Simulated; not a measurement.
**Single-point calculation of C2H7Cl2FO3W (charge −1)**

System: C2H7Cl2FO3W, charge −1, multiplicity 2.
Method: UKS PBE0-d3bj/def2-SVP.

The geometry comes from this level: PBE0-D4/def2-TZVP. Figures and captions count atoms from 1; the log counts them from 0 in places.

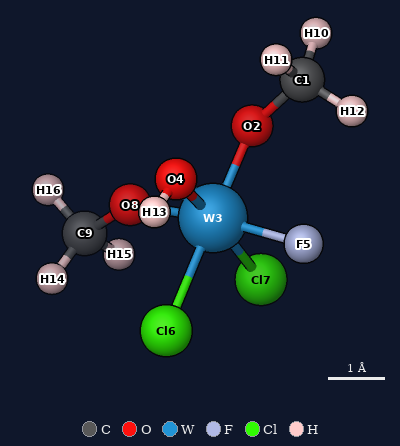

Figure 1. The input geometry (ball-and-stick view, seen at a tilt; atoms are numbered from 1 in the order of the input). Sticks mark near contacts. Bond lengths as drawn: Cl–W 2.34 to 2.36 Å, C–H 1.09 Å, C–O 1.39 to 1.40 Å, F–W 1.88 Å, H–O 0.96 Å and O–W 1.83 to 1.90 Å.

The input:
```yaml
crystal:
  periodic: [false, false, false]
  atoms:
    - {symbol: C, position_ang: [1.545359, -0.234640, -2.311037]}
    - {symbol: O, position_ang: [1.031549, -0.350285, -1.010744]}
    - {symbol: W, position_ang: [-0.135228, 0.611702, 0.029662]}
    - {symbol: O, position_ang: [-1.417259, 0.287836, -1.332114]}
    - {symbol: F, position_ang: [0.502264, 2.155365, -0.830789]}
    - {symbol: Cl, position_ang: [-1.829876, 1.968389, 0.951867]}
    - {symbol: Cl, position_ang: [1.327637, 1.266786, 1.737324]}
    - {symbol: O, position_ang: [-0.590533, -0.764418, 1.142564]}
    - {symbol: C, position_ang: [-0.761050, -1.189208, 2.459837]}
    - {symbol: H, position_ang: [2.350583, -0.959309, -2.435174]}
    - {symbol: H, position_ang: [0.740648, -0.443946, -3.021951]}
    - {symbol: H, position_ang: [1.915133, 0.781947, -2.468083]}
    - {symbol: H, position_ang: [-2.260790, 0.747870, -1.300427]}
    - {symbol: H, position_ang: [-1.682105, -0.751630, 2.855021]}
    - {symbol: H, position_ang: [0.090272, -0.848241, 3.056483]}
    - {symbol: H, position_ang: [-0.826612, -2.278220, 2.477562]}
basis:
  gaussian: {orbitals: def2-SVP, fitting: {mean_field: def2-universal-jkfit}}
total_charge: -1
magnetization: {spin_polarized: true, initial_magnetization: 1}
hamiltonian: {xc: {name: PBE0}, dispersion: d3bj, pseudopotentials: {relativity: none}}
output: {forces: true}
```

Machine: 4 CPU threads, shared host.

Command:
```bash
dft run in.yaml --threads 4 --pin off --events-out ev --progress --plain --max-ram 46080MiB --backend cpu
```

Log:
```
Functional definition: PBE0
  name "PBE0"
  cite "Adamo & Barone, J. Chem. Phys. 110, 6158 (1999) doi:10.1063/1.478522"
  cite "Perdew, Burke & Ernzerhof, Phys. Rev. Lett. 77, 3865 (1996) doi:10.1103/PhysRevLett.77.3865"
  parent pbe
  parameter a = 0.25
  parameter kappa = 0.804
  parameter beta = 0.06672455060314922
  exchange = (1 - a)*pbe_x(kappa = kappa, mu = beta*pi^2/3) + a*exact_x
  correlation = pbe_c(beta = beta)
1067 factors; integrals over basis functions are off by at most 2.3e-1 eV
mean field evaluation 1: about -37879.2859 eV, gradient 4.8e1 eV
mean field evaluation 2: about -37822.6790 eV, gradient 1.3e2 eV
mean field evaluation 4: about -37888.3245 eV, gradient 8.2e0 eV
mean field evaluation 8: about -37888.5678 eV, gradient 2.9e-1 eV
mean field evaluation 16: about -37888.5706 eV, gradient 8.8e-3 eV
mean field evaluation 32: about -37888.5706 eV, gradient 2.2e-5 eV
mean field -37888.57061397 eV, -1392.3792882678 hartree, gradient 2.1e-6 eV, S^2 0.753127; 4 other end points of the search recorded, 0 dependent functions left out
the calculation of the forces begins
reference -37888.57066548 eV, -1392.3792901606 hartree; 51, 50 occupied and 136, 137 virtual orbitals, 1067 factors
Total energy: -37889.03189217 eV, -1392.3962399290 hartree
Atom 0 at     1.545359    -0.234640    -2.311037 Å, force    -1.042503    -0.250648     1.371715 eV/Å
Atom 1 at     1.031549    -0.350285    -1.010744 Å, force     3.042425    -1.341184    -2.052655 eV/Å
Atom 2 at    -0.135228     0.611702     0.029662 Å, force    -1.836190     1.414910     0.415980 eV/Å
Atom 3 at    -1.417259     0.287836    -1.332114 Å, force    -0.563987    -0.825112    -1.506602 eV/Å
Atom 4 at     0.502264     2.155365    -0.830789 Å, force     0.303294     0.766819    -0.523847 eV/Å
Atom 5 at    -1.829876     1.968389     0.951867 Å, force    -0.991924     0.825348     0.686139 eV/Å
Atom 6 at     1.327637     1.266786     1.737324 Å, force     1.320548     0.225389     1.185951 eV/Å
Atom 7 at    -0.590533    -0.764418     1.142564 Å, force    -0.632628    -1.448894     1.435798 eV/Å
Atom 8 at    -0.761050    -1.189208     2.459837 Å, force     0.131860     0.446848    -1.120782 eV/Å
Atom 9 at     2.350583    -0.959309    -2.435174 Å, force     0.383437    -0.238968    -0.194086 eV/Å
Atom 10 at     0.740648    -0.443946    -3.021951 Å, force    -0.146084    -0.015128    -0.522029 eV/Å
Atom 11 at     1.915133     0.781947    -2.468083 Å, force     0.171377     0.339878    -0.142200 eV/Å
Atom 12 at    -2.260790     0.747870    -1.300427 Å, force    -0.059872     0.293527     0.366132 eV/Å
Atom 13 at    -1.682105    -0.751630     2.855021 Å, force    -0.283312     0.111212     0.232357 eV/Å
Atom 14 at     0.090272    -0.848241     3.056483 Å, force     0.247151     0.117357     0.248143 eV/Å
Atom 15 at    -0.826612    -2.278220     2.477562 Å, force    -0.043592    -0.421355     0.119987 eV/Å
Dipole moment:    -0.128601    -0.713455    -0.225680 e Å
```

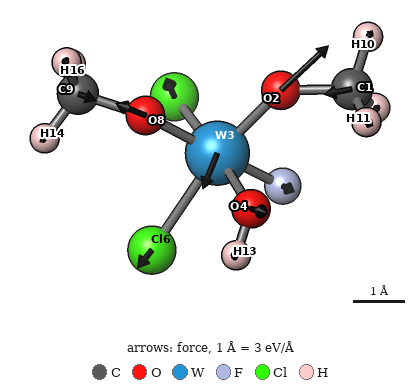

Figure 2. Forces on the atoms as black arrows (ball-and-stick view, seen on its broad side; atoms are numbered from 1 in the order of the input). The largest act on O2 (3.91 eV/Å); W3 (2.36 eV/Å); O8 (2.14 eV/Å); O4 (1.81 eV/Å), among others. The geometry is not a stationary point of this energy.

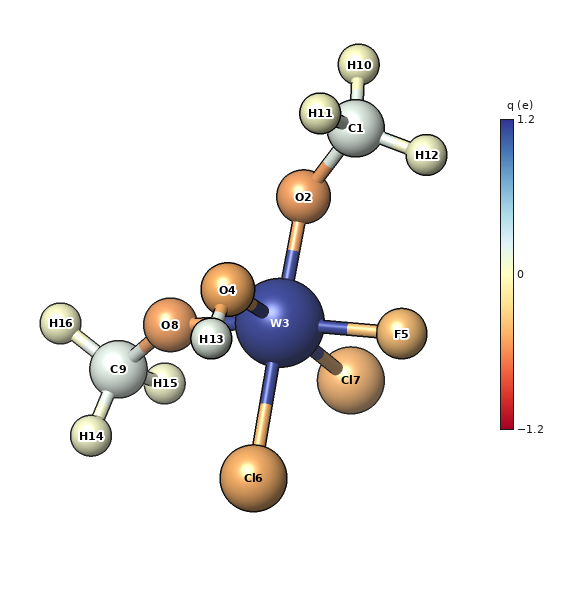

Figure 3. Mulliken charges, as the colour of each atom (ball-and-stick view, seen at a tilt; atoms are numbered from 1 in the order of the input; Mulliken charges depend strongly on the basis). By element: C +0.18, O −0.53 to −0.46, W +1.14, F −0.39, Cl −0.47 to −0.45 and H 0.00 to +0.18 e.

Results in brief:

- outcome: converged
- total energy: −37889.0319 eV
- mean-field energy: −37888.5707 eV
- dispersion energy: −0.4612 eV
- ⟨S²⟩: 0.753
- SCF solution under orbital rotations: stable
- largest force (length of the vector): 3.907 eV/Å
- wall time: 22 s (CPU time 64 s)
- peak memory: 0.94 GiB

Hardware: 4 threads of AMD EPYC 7R13. The machine was shared with other jobs. The program was a development build.
